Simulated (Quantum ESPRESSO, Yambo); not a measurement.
Two runs on BaTiO3 (P4mm).

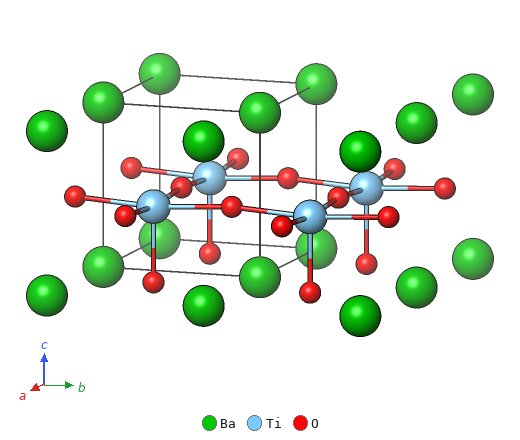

The structure (barium green, titanium blue, oxygen red). 2×2×1 cells are drawn. Some periodic images of atoms are drawn too.

The database entry behind the starting cell differs from later determinations by our own check (c/a about 0.6 % short), so it need not match the best structure at ambient conditions.

```
Ba Ti O
1.0
     3.99980    0.00000    0.00000
     0.00000    3.99980    0.00000
     0.00000    0.00000    4.01800
Ba Ti O
1 1 3
Direct
  0.00000 0.00000 0.00072
  0.50000 0.50000 0.48563
  0.50000 0.50000 0.02534
  0.50000 0.00000 0.51565
  0.00000 0.50000 0.51565
```

Geometry: measured (diffraction); atoms relaxed with PBE. The runs that relaxed it are not among those shown. Spin-orbit coupling is left out unless a run names it.

The first (Yambo, G0W0 on PBE, norm-conserving files, 4×4×4 mesh, 188 bands, screening to 176.9 eV, Godby-Needs plasmon pole) moved the gap on the mesh from 1.84 eV to 3.31 eV.

What gap does the second give (Yambo, one-shot COHSEX on PBE, norm-conserving files, 4×4×4 mesh, 188 bands, screening to 176.9 eV, static)?

3.91 eV, that is +0.61 eV from the first. The static limit lacks the factor Z and usually overshoots.

In the one-shot COHSEX run levels were corrected at 2 k points alone, so a gap called «on the mesh» is the least over those, and an edge elsewhere would be missed.

The 4×4×4 mesh is coarse for this cell, which bears on the long-range parts of exchange and screening.

Measured cost of this study's runs, whether or not they are used above (PBE, BaTiO3, 5 atoms, cutoff 76 Ry), all on 8 MPI ranks of Intel Xeon 6975P-C (Granite Rapids), shared host:

| program | run | k-mesh | bands | wall time |
| --- | --- | --- | --- | --- |
| Quantum ESPRESSO's pw.x | SCF | 6×6×6 | – | 9.6 s |
| Quantum ESPRESSO's pw.x | states at fixed density | 4×4×4 | 432 | 62 s |

Each time is that of one step. Some steps read the files of earlier runs, which need not all be listed here.

[Paths, hosts, dates, memory and timing lines, banners, echoed tables and standing remarks are left out of the program output.]

[Logs are printed without paths, hosts, clocks, repeated set-up lines and the standing remarks that a program may print on its own settings, such as how far it seeks lower states.]

[Runs of the session that timed out or met a known fault of the program may be left out.]

[Hosts, paths, dates, database ids (printed as entryN), source tags and the programs' standing remarks are cut or masked in the printed files.]

[This study's Quantum ESPRESSO runs used version 7.5.]
